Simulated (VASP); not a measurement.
# Counting the atoms in a cell of Bi₂Pd

Urvantsevite (Bi₂Pd) (space group I4/mmm, No. 139), a = 3.422 Å and c = 13.039 Å. This is the relaxed structure, by PBE in VASP.

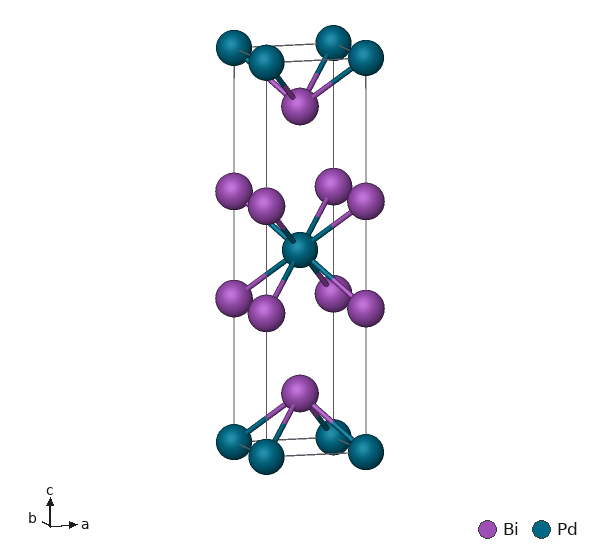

An atom on a face belongs half to this cell, one on an edge a quarter and one at a corner an eighth, since the neighbouring cells share it. That gives:

```
element        place  drawn  share of each  atoms
     Bi   on an edge      8            1/4      2
     Bi       inside      2              1      2
     Pd  at a corner      8            1/8      1
     Pd       inside      1              1      1
```

So the cell holds 4 Bi and 2 Pd, which is two formula units of Bi₂Pd.

Its volume is 152.72 Å³ and the atoms in it weigh 1048.76 u, so the density is 1048.76 × 1.6605 / 152.72 = 11.40 g/cm³.

Run time: 6.2 min on 16 MPI ranks of Intel Xeon Platinum 8559C (Emerald Rapids), shared host (VASP, cell relaxation, PBE, Bi2Pd, 3 atoms, k-mesh 14×14×14, cutoff 450 eV).
